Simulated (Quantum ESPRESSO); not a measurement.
**Collinear magnetic orders of SrFe2As2 with Quantum ESPRESSO**

Does SrFe2As2 prefer parallel or opposed moments, or none?

Method: PBE; plane waves with GBRV 1.5 PBE potentials, no spin-orbit coupling, in Quantum ESPRESSO 7.5.

**Measured values to reproduce.**

For SrFe2As2, orthorhombic, distorted ThCr2Si2-type (single crystal from an earlier study), “Magnetic and lattice coupling in single-crystal SrFe2As2: A neutron scattering study” (2009, arxiv:0908.4253) quotes earlier work: moment (ordered moment per Fe from neutron diffraction) 0.94 μB [Literature value cited from another crystal; temperature not stated].

## Step 1: Starting point

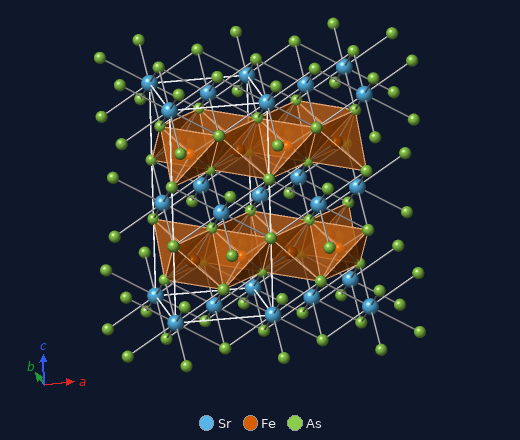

The starting structure, seen slightly off an axis (strontium blue, iron orange, arsenic green). 2×1×1 cells are drawn. This picture shows the conventional cell, with its axes. Some periodic images of atoms are drawn too.

The cell comes from the Crystallography Open Database.

## Step 2: Run 1 (ferro ++)

The signs are those of the starting moments on the seeded atoms, the atoms that are given a moment.

pw.in reads:

```
&CONTROL
  calculation = 'scf'
  prefix = 'pwscf'
  outdir = './tmp'
  pseudo_dir = './pseudo'
  disk_io = 'nowf'
/
&SYSTEM
  ibrav = 0
  celldm(1) = 8
  nat = 5
  ntyp = 3
  ecutwfc = 40
  ecutrho = 280
  nbnd = 38
  occupations = 'smearing'
  smearing = 'fd'
  degauss = 0.00367493
  nspin = 2
  starting_magnetization(1) = 0
  starting_magnetization(2) = 0.175
  starting_magnetization(3) = 0
/
&ELECTRONS
  conv_thr = 1d-08
  electron_maxstep = 150
  mixing_beta = 0.3
/
ATOMIC_SPECIES
Sr     87.6200 sr_pbe_v1.uspp.F.UPF
Fe     55.8450 fe_pbe_v1.5.uspp.F.UPF
As     74.9216 as_pbe_v1.uspp.F.UPF
CELL_PARAMETERS alat
   0.0000000000000    0.6588412025625    1.4523135807163
   0.6516602432889    0.0000000000000    1.4523135807163
   0.6516602432889    0.6588412025625    0.0000000000000
ATOMIC_POSITIONS crystal
Sr      0.0000000000    0.0000000000    0.0000000000
Fe      0.7500000000    0.7500000000    0.7500000000
Fe      0.2500000000    0.2500000000    0.2500000000
As      0.3612000000    0.3612000000    0.6388000000
As      0.6388000000    0.6388000000    0.3612000000
K_POINTS automatic
8 8 8 0 0 0
```

Launch:

```console
> OMP_NUM_THREADS=1 mpirun -n 4 pw.x -nk 4 -in pw.in > pw.out
```

Output:

```text
Program PWSCF v.7.5 starts

     Message from routine setup:
     using ibrav=0 with symmetry is DISCOURAGED, use correct ibrav instead

     K-points division:     npool     =       4
     Subspace diagonalization in iterative solution of the eigenvalue problem:

     G-vector sticks info
     --------------------
     sticks:   dense  smooth     PW     G-vecs:    dense   smooth      PW
     Sum        2003    1147    363                50435    21803    3827

     Using Slab Decomposition

     bravais-lattice index     =            0
     lattice parameter (alat)  =       8.0000  a.u.
     unit-cell volume          =     638.5021 (a.u.)^3
     number of atoms/cell      =            5
     number of atomic types    =            3
     number of electrons       =        52.00
     number of Kohn-Sham states=           38
     kinetic-energy cutoff     =      40.0000  Ry
     charge density cutoff     =     280.0000  Ry
     scf convergence threshold =      1.0E-08
     mixing beta               =       0.3000
     number of iterations used =            8  plain     mixing
     Exchange-correlation= SLA  PW   PBE  PBE
                           (   1   4   3   4   0   0   0)

     celldm(1)=   8.000000  celldm(2)=   0.000000  celldm(3)=   0.000000
     celldm(4)=   0.000000  celldm(5)=   0.000000  celldm(6)=   0.000000

     crystal axes: (cart. coord. in units of alat)
               a(1) = (   0.000000   0.658841   1.452314 )
               a(2) = (   0.651660   0.000000   1.452314 )
               a(3) = (   0.651660   0.658841   0.000000 )

     reciprocal axes: (cart. coord. in units 2 pi/alat)
               b(1) = ( -0.767271  0.758908  0.344278 )
               b(2) = (  0.767271 -0.758908  0.344278 )
               b(3) = (  0.767271  0.758908 -0.344278 )

     PseudoPot. # 1 for Sr read from file:
     sr_pbe_v1.uspp.F.UPF
     Pseudo is Ultrasoft + core correction, Zval = 10.0
     Generated by new atomic code, or converted to UPF format
     Using radial grid of  883 points,  6 beta functions with:
                l(1) =   0
                l(2) =   0
                l(3) =   1
                l(4) =   1
                l(5) =   2
                l(6) =   2
     Q(r) pseudized with  6 coefficients,  rinner =    1.400   1.400   1.400
                                                       1.400   1.400

     PseudoPot. # 2 for Fe read from file:
     fe_pbe_v1.5.uspp.F.UPF
     Pseudo is Ultrasoft + core correction, Zval = 16.0
     Generated by new atomic code, or converted to UPF format
     Using radial grid of  861 points,  6 beta functions with:
                l(1) =   0
                l(2) =   0
                l(3) =   1
                l(4) =   1
                l(5) =   2
                l(6) =   2
     Q(r) pseudized with  8 coefficients,  rinner =    1.000   1.000   1.000
                                                       1.000   1.000

     PseudoPot. # 3 for As read from file:
     as_pbe_v1.uspp.F.UPF
     Pseudo is Ultrasoft + core correction, Zval =  5.0
     Generated by new atomic code, or converted to UPF format
     Using radial grid of  875 points,  6 beta functions with:
                l(1) =   0
                l(2) =   0
                l(3) =   1
                l(4) =   1
                l(5) =   2
                l(6) =   2
     Q(r) pseudized with  8 coefficients,  rinner =    1.300   1.300   1.300
                                                       1.300   1.300

     atomic species   valence    mass     pseudopotential
     Sr               10.00    87.62000     Sr( 1.00)
     Fe               16.00    55.84500     Fe( 1.00)
     As                5.00    74.92160     As( 1.00)

     Starting magnetic structure
     atomic species   magnetization
     Sr              0.000
     Fe              0.175
     As              0.000

      8 Sym. Ops., with inversion, found

   Cartesian axes

     site n.     atom                  positions (alat units)
         1        Sr     tau(   1) = (   0.0000000   0.0000000   0.0000000  )
         2        Fe     tau(   2) = (   0.9774904   0.9882618   2.1784704  )
         3        Fe     tau(   3) = (   0.3258301   0.3294206   0.7261568  )
         4        As     tau(   4) = (   0.6516602   0.6588412   1.0491513  )
         5        As     tau(   5) = (   0.6516602   0.6588412   1.8554758  )

     number of k points=    95  Fermi-Dirac smearing, width (Ry)=  0.0037
                       cart. coord. in units 2pi/alat
        k(    1) = (   0.0000000   0.0000000   0.0000000), wk =   0.0019531
        k(    2) = (   0.0959089   0.0948635  -0.0430348), wk =   0.0156250
        k(    3) = (   0.1918177   0.1897271  -0.0860696), wk =   0.0156250
        k(    4) = (   0.2877266   0.2845906  -0.1291043), wk =   0.0156250
        k(    5) = (  -0.3836355  -0.3794541   0.1721391), wk =   0.0078125
        [... 90 further k-points ...]

     Dense  grid:    50435 G-vectors     FFT dimensions: (  72,  72,  40)

     Smooth grid:    21803 G-vectors     FFT dimensions: (  54,  54,  30)

     Check: negative core charge=   -0.000016
     Generating pointlists ...
     new r_m :   0.3161 (alat units)  2.5288 (a.u.) for type    1
     new r_m :   0.2330 (alat units)  1.8639 (a.u.) for type    2
     new r_m :   0.2330 (alat units)  1.8639 (a.u.) for type    3

     Initial potential from superposition of free atoms

     starting charge      49.9658, renormalised to      52.0000

     negative rho (up, down):  3.317E-02 3.318E-02
     Starting wfcs are   47 randomized atomic wfcs

     Self-consistent Calculation

     iteration #  1     ecut=    40.00 Ry     beta= 0.30
     Davidson diagonalization with overlap
     ethr =  1.00E-02,  avg # of iterations =  3.3

     negative rho (up, down):  3.246E-02 3.247E-02

     total energy              =    -651.44389141 Ry
     estimated scf accuracy    <       1.22321735 Ry

     total magnetization       =     3.77 Bohr mag/cell
     absolute magnetization    =     4.15 Bohr mag/cell

     iteration #  2     ecut=    40.00 Ry     beta= 0.30
     Davidson diagonalization with overlap
     ethr =  2.35E-03,  avg # of iterations =  2.1

     negative rho (up, down):  3.233E-02 3.233E-02

     total energy              =    -651.45412519 Ry
     estimated scf accuracy    <       0.45866159 Ry

     total magnetization       =     4.72 Bohr mag/cell
     absolute magnetization    =     4.99 Bohr mag/cell

     iteration #  3     ecut=    40.00 Ry     beta= 0.30
     Davidson diagonalization with overlap
     ethr =  8.82E-04,  avg # of iterations =  2.3

     negative rho (up, down):  3.229E-02 3.229E-02

     total energy              =    -651.48865629 Ry
     estimated scf accuracy    <       0.71905100 Ry

     total magnetization       =     3.34 Bohr mag/cell
     absolute magnetization    =     3.88 Bohr mag/cell

     [... further iterations left out ...]

     iteration # 12     ecut=    40.00 Ry     beta= 0.30
     Davidson diagonalization with overlap
     ethr =  1.29E-08,  avg # of iterations =  2.7

     negative rho (up, down):  3.296E-02 3.296E-02

     total energy              =    -651.55350504 Ry
     estimated scf accuracy    <       0.00000096 Ry

     total magnetization       =     4.11 Bohr mag/cell
     absolute magnetization    =     4.54 Bohr mag/cell

     iteration # 13     ecut=    40.00 Ry     beta= 0.30
     Davidson diagonalization with overlap
     ethr =  1.85E-09,  avg # of iterations =  4.0

     negative rho (up, down):  3.296E-02 3.296E-02

     total energy              =    -651.55350454 Ry
     estimated scf accuracy    <       0.00000045 Ry

     total magnetization       =     4.11 Bohr mag/cell
     absolute magnetization    =     4.53 Bohr mag/cell

     iteration # 14     ecut=    40.00 Ry     beta= 0.30
     Davidson diagonalization with overlap
     ethr =  8.59E-10,  avg # of iterations =  3.2

     negative rho (up, down):  3.296E-02 3.296E-02

     total energy              =    -651.55350623 Ry
     estimated scf accuracy    <       0.00000006 Ry

     total magnetization       =     4.10 Bohr mag/cell
     absolute magnetization    =     4.52 Bohr mag/cell

     iteration # 15     ecut=    40.00 Ry     beta= 0.30
     Davidson diagonalization with overlap
     ethr =  1.13E-10,  avg # of iterations =  2.5

     negative rho (up, down):  3.296E-02 3.295E-02

     Magnetic moment per site  (integrated on atomic sphere of radius R)
     atom   1 (R=0.316)  charge=  8.2408  magn=  0.0134
     atom   2 (R=0.233)  charge= 14.2256  magn=  2.0427
     atom   3 (R=0.233)  charge= 14.2256  magn=  2.0427
     atom   4 (R=0.233)  charge=  2.6045  magn= -0.0483
     atom   5 (R=0.233)  charge=  2.6045  magn= -0.0483

     End of self-consistent calculation

     Number of k-points >= 100: set verbosity='high' to print the bands.

     the Fermi energy is    11.1622 ev

!    total energy              =    -651.55350628 Ry
     estimated scf accuracy    <          5.9E-09 Ry
     smearing contrib. (-TS)   =      -0.00311444 Ry
     internal energy E=F+TS    =    -651.55039184 Ry

     The total energy is F=E-TS. E is the sum of the following terms:
     one-electron contribution =    -454.49027869 Ry
     hartree contribution      =     248.22650548 Ry
     xc contribution           =    -140.08136310 Ry
     ewald contribution        =    -305.20525553 Ry

     total magnetization       =     4.10 Bohr mag/cell
     absolute magnetization    =     4.52 Bohr mag/cell

     convergence has been achieved in  15 iterations

=------------------------------------------------------------------------------=
   JOB DONE.
=------------------------------------------------------------------------------=
```

Elapsed: 2.9 min, on 4 MPI ranks of Intel Xeon 6975P-C (Granite Rapids), shared host; peak memory 0.85 GiB.

Spin moment in the atom's sphere by atom:

| atom | spin moment in the atom's sphere (μB) |
| --- | --- |
| Sr1 | 0.01 |
| Fe2 | 2.04 |
| Fe3 | 2.04 |
| As4 | -0.05 |
| As5 | -0.05 |

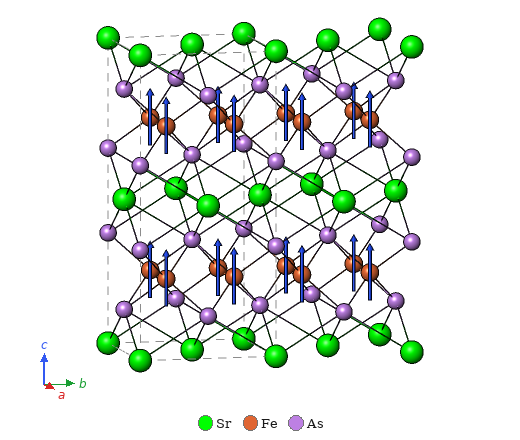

Spin moment in the atom's sphere as arrows, the longest 2.04 μB. Up and down stand for the sign. Arrows give size and sign along the axis of quantisation, drawn up and down the page. 1×2×1 conventional cells are drawn. Some periodic images of atoms are drawn too.

Numbers from this step:

```yaml
smearing_term_ts: 0.04237 eV
magnetization: 4.097 μB
absolute_magnetization: 4.524 μB
final_state: ferromagnetic
```

## Step 3: Run 2, typed as antiferro +−

Changes to pw.in since step 2:

```diff
@@ -11,6 +11,6 @@
   nat = 5
-  ntyp = 3
+  ntyp = 4
   ecutwfc = 40
   ecutrho = 280
-  nbnd = 38
+  nbnd = 36
   occupations = 'smearing'
@@ -21,3 +21,4 @@
   starting_magnetization(2) = 0.175
-  starting_magnetization(3) = 0
+  starting_magnetization(3) = -0.175
+  starting_magnetization(4) = 0
 /
@@ -30,3 +31,4 @@
 Sr     87.6200 sr_pbe_v1.uspp.F.UPF
-Fe     55.8450 fe_pbe_v1.5.uspp.F.UPF
+Fe1    55.8450 fe_pbe_v1.5.uspp.F.UPF
+Fe2    55.8450 fe_pbe_v1.5.uspp.F.UPF
 As     74.9216 as_pbe_v1.uspp.F.UPF
@@ -38,4 +40,4 @@
 Sr      0.0000000000    0.0000000000    0.0000000000
-Fe      0.7500000000    0.7500000000    0.7500000000
-Fe      0.2500000000    0.2500000000    0.2500000000
+Fe1     0.7500000000    0.7500000000    0.7500000000
+Fe2     0.2500000000    0.2500000000    0.2500000000
 As      0.3612000000    0.3612000000    0.6388000000
```

Output:

```text
[banner, memory and clock lines left out]
Program PWSCF v.7.5 starts

     Message from routine setup:
     using ibrav=0 with symmetry is DISCOURAGED, use correct ibrav instead

     bravais-lattice index     =            0
     lattice parameter (alat)  =       8.0000  a.u.
     unit-cell volume          =     638.5021 (a.u.)^3
     number of atoms/cell      =            5
     number of atomic types    =            4
     number of electrons       =        52.00
     number of Kohn-Sham states=           36
     kinetic-energy cutoff     =      40.0000  Ry
     charge density cutoff     =     280.0000  Ry
     scf convergence threshold =      1.0E-08
     mixing beta               =       0.3000
     number of iterations used =            8  plain     mixing
     Exchange-correlation= SLA  PW   PBE  PBE
                           (   1   4   3   4   0   0   0)

     celldm(1)=   8.000000  celldm(2)=   0.000000  celldm(3)=   0.000000
     celldm(4)=   0.000000  celldm(5)=   0.000000  celldm(6)=   0.000000

     crystal axes: (cart. coord. in units of alat)
               a(1) = (   0.000000   0.658841   1.452314 )
               a(2) = (   0.651660   0.000000   1.452314 )
               a(3) = (   0.651660   0.658841   0.000000 )

     reciprocal axes: (cart. coord. in units 2 pi/alat)
               b(1) = ( -0.767271  0.758908  0.344278 )
               b(2) = (  0.767271 -0.758908  0.344278 )
               b(3) = (  0.767271  0.758908 -0.344278 )

     PseudoPot. # 1 for Sr read from file:
     sr_pbe_v1.uspp.F.UPF
     Pseudo is Ultrasoft + core correction, Zval = 10.0

     PseudoPot. # 2 for Fe read from file:
     fe_pbe_v1.5.uspp.F.UPF
     Pseudo is Ultrasoft + core correction, Zval = 16.0

     PseudoPot. # 3 for Fe read from file:
     fe_pbe_v1.5.uspp.F.UPF
     Pseudo is Ultrasoft + core correction, Zval = 16.0

     PseudoPot. # 4 for As read from file:
     as_pbe_v1.uspp.F.UPF
     Pseudo is Ultrasoft + core correction, Zval =  5.0

     atomic species   valence    mass     pseudopotential
     Sr               10.00    87.62000     Sr( 1.00)
     Fe1              16.00    55.84500     Fe( 1.00)
     Fe2              16.00    55.84500     Fe( 1.00)
     As                5.00    74.92160     As( 1.00)

     Starting magnetic structure
     atomic species   magnetization
     Sr              0.000
     Fe1             0.175
     Fe2            -0.175
     As              0.000

      4 Sym. Ops. (no inversion) found

   Cartesian axes

     site n.     atom                  positions (alat units)
         1        Sr     tau(   1) = (   0.0000000   0.0000000   0.0000000  )
         2        Fe1    tau(   2) = (   0.9774904   0.9882618   2.1784704  )
         3        Fe2    tau(   3) = (   0.3258301   0.3294206   0.7261568  )
         4        As     tau(   4) = (   0.6516602   0.6588412   1.0491513  )
         5        As     tau(   5) = (   0.6516602   0.6588412   1.8554758  )

     number of k points=    95  Fermi-Dirac smearing, width (Ry)=  0.0037
                       cart. coord. in units 2pi/alat
        k(    1) = (   0.0000000   0.0000000   0.0000000), wk =   0.0019531
        k(    2) = (   0.0959089   0.0948635  -0.0430348), wk =   0.0156250
        k(    3) = (   0.1918177   0.1897271  -0.0860696), wk =   0.0156250
        k(    4) = (   0.2877266   0.2845906  -0.1291043), wk =   0.0156250
        k(    5) = (  -0.3836355  -0.3794541   0.1721391), wk =   0.0078125
        [... 90 further k-points ...]

     Dense  grid:    50435 G-vectors     FFT dimensions: (  72,  72,  40)

     Smooth grid:    21803 G-vectors     FFT dimensions: (  54,  54,  30)

     Check: negative core charge=   -0.000016
     Generating pointlists ...
     new r_m :   0.3161 (alat units)  2.5288 (a.u.) for type    1
     new r_m :   0.2330 (alat units)  1.8639 (a.u.) for type    2
     new r_m :   0.2330 (alat units)  1.8639 (a.u.) for type    3
     new r_m :   0.2330 (alat units)  1.8639 (a.u.) for type    4

     Initial potential from superposition of free atoms

     starting charge      49.9658, renormalised to      52.0000

     negative rho (up, down):  3.318E-02 3.318E-02
     Starting wfcs are   47 randomized atomic wfcs

     Self-consistent Calculation

     iteration #  1     ecut=    40.00 Ry     beta= 0.30
     Davidson diagonalization with overlap
     ethr =  1.00E-02,  avg # of iterations =  2.6

     negative rho (up, down):  3.247E-02 3.247E-02

     total energy              =    -651.47264895 Ry
     estimated scf accuracy    <       1.23329407 Ry

     total magnetization       =     0.00 Bohr mag/cell
     absolute magnetization    =     4.14 Bohr mag/cell

     iteration #  2     ecut=    40.00 Ry     beta= 0.30
     Davidson diagonalization with overlap
     ethr =  2.37E-03,  avg # of iterations =  2.0

     negative rho (up, down):  3.233E-02 3.233E-02

     total energy              =    -651.47087351 Ry
     estimated scf accuracy    <       0.45685576 Ry

     total magnetization       =    -0.00 Bohr mag/cell
     absolute magnetization    =     4.88 Bohr mag/cell

     [... further iterations left out ...]

     iteration # 15     ecut=    40.00 Ry     beta= 0.30
     Davidson diagonalization with overlap
     ethr =  1.22E-10,  avg # of iterations =  4.1

     negative rho (up, down):  3.299E-02 3.299E-02

     total energy              =    -651.56872376 Ry
     estimated scf accuracy    <       0.00000002 Ry

     total magnetization       =     0.00 Bohr mag/cell
     absolute magnetization    =     4.21 Bohr mag/cell

     iteration # 16     ecut=    40.00 Ry     beta= 0.30
     Davidson diagonalization with overlap
     ethr =  4.48E-11,  avg # of iterations =  2.0

     negative rho (up, down):  3.299E-02 3.299E-02

     Magnetic moment per site  (integrated on atomic sphere of radius R)
     atom   1 (R=0.316)  charge=  8.2303  magn= -0.0000
     atom   2 (R=0.233)  charge= 14.2382  magn=  1.8691
     atom   3 (R=0.233)  charge= 14.2383  magn= -1.8689
     atom   4 (R=0.233)  charge=  2.6108  magn= -0.0000
     atom   5 (R=0.233)  charge=  2.6108  magn=  0.0000

     End of self-consistent calculation

     Number of k-points >= 100: set verbosity='high' to print the bands.

     the Fermi energy is    11.1969 ev

!    total energy              =    -651.56872378 Ry
     estimated scf accuracy    <          9.3E-09 Ry
     smearing contrib. (-TS)   =      -0.00290831 Ry
     internal energy E=F+TS    =    -651.56581547 Ry

     The total energy is F=E-TS. E is the sum of the following terms:
     one-electron contribution =    -454.87436547 Ry
     hartree contribution      =     248.58235415 Ry
     xc contribution           =    -140.06854863 Ry
     ewald contribution        =    -305.20525553 Ry

     total magnetization       =     0.00 Bohr mag/cell
     absolute magnetization    =     4.21 Bohr mag/cell

     convergence has been achieved in  16 iterations
```

Run time: 3 min. Hardware: 4 MPI ranks; peak memory 0.83 GiB; 12 min of CPU time.

Spin moment in the atom's sphere by atom:

| atom | spin moment in the atom's sphere (μB) |
| --- | --- |
| Sr1 | 0.00 |
| Fe2 | 1.87 |
| Fe3 | -1.87 |
| As4 | 0.00 |
| As5 | 0.00 |

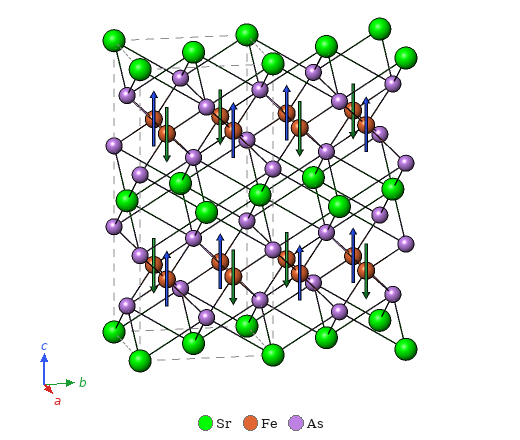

Spin moment in the atom's sphere as arrows, the longest 1.87 μB. Up and down stand for the sign. Arrows give size and sign along the axis of quantisation, drawn up and down the page. The two directions have two colours. 1×2×1 conventional cells are drawn. Some periodic images of atoms are drawn too.

This step gave:

* smearing term TS: 0.03957 eV
* magnetization: 0 μB
* absolute magnetization: 4.211 μB
* final state: antiferromagnetic

(Continued in part 2 of 2.)

[Logs and program files are shortened in this print: banners, set-up blocks, solver, clock and traceback lines can be left out without a mark of their own.]

[Logs are printed without paths, hosts, clocks, repeated set-up lines and the standing remarks that a program may print on its own settings, such as how far it seeks lower states.]

[Hosts, paths, dates, database ids (printed as entryN), source tags and the programs' standing remarks are cut or masked in the printed files.]

[Where a cell is said to come from a database of computed structures, the database is the Materials Project.]
